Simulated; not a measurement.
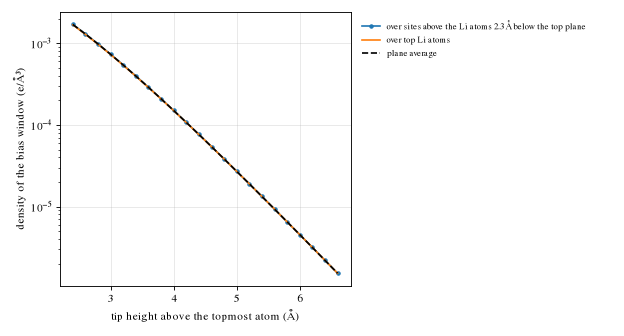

Approach curves over Li4Mg(001) (R-3m bulk, the cell from a database of computed structures, not from a measurement, 10 atomic planes (those closer than 0.6 Å count as one), 22 Å, Li-terminated) at a sample bias of +0.25 V.

Model: Tersoff–Hamann, s-wave tip, no tip–sample forces. Bias windows are sharp sums over the levels of the k mesh.

Method: DFT LDA, scalar-relativistic, plane waves, PAW. Cutoff 420 eV, 27 × 27 k-points, Gaussian smearing 0.1 eV, dipole correction. The slab is a cut without reconstruction beyond its cell, at the source's lattice constants, with its lower half held fixed and the rest relaxed. No spin polarisation. The run couldn't confirm all of its levels under its output density. The run warns that the functional's potential is rough in the thin density of the vacuum, where the tip is; weak contrasts and barriers may feel it.

**Estimate the decay constant and the apparent barrier, and compare with the vacuum level, which the run puts 3.24 eV above zero bias.**

Near 4 Å the plane average falls as exp(−1.66 z/Å), a factor of 5.3 per ångström, which gives an apparent barrier of 2.6 eV (0.952 eV Å² times the slope squared). The upper edge of the window lies 2.99 eV under the vacuum level. The curve is still bending at 4 Å, since the potential hasn't yet risen to the vacuum level: further out the slope reaches 1.81 per Å, an apparent barrier of 3.1 eV. That far value is close to 2.99 eV.

Run times: of two timed runs behind this (inputs of 10 atoms), the shorter needed 3.5 min of wall time and the longer 4 min, on one thread of Arm Neoverse N1. For example: LDA relaxation, 4 min. Launch command: `dft run input.yaml --threads 1 --pin off --max-ram 2211MiB --backend cpu --events-out ev --progress --plain --runs-dir out`. The hosts were shared with other jobs. The program was a development build.
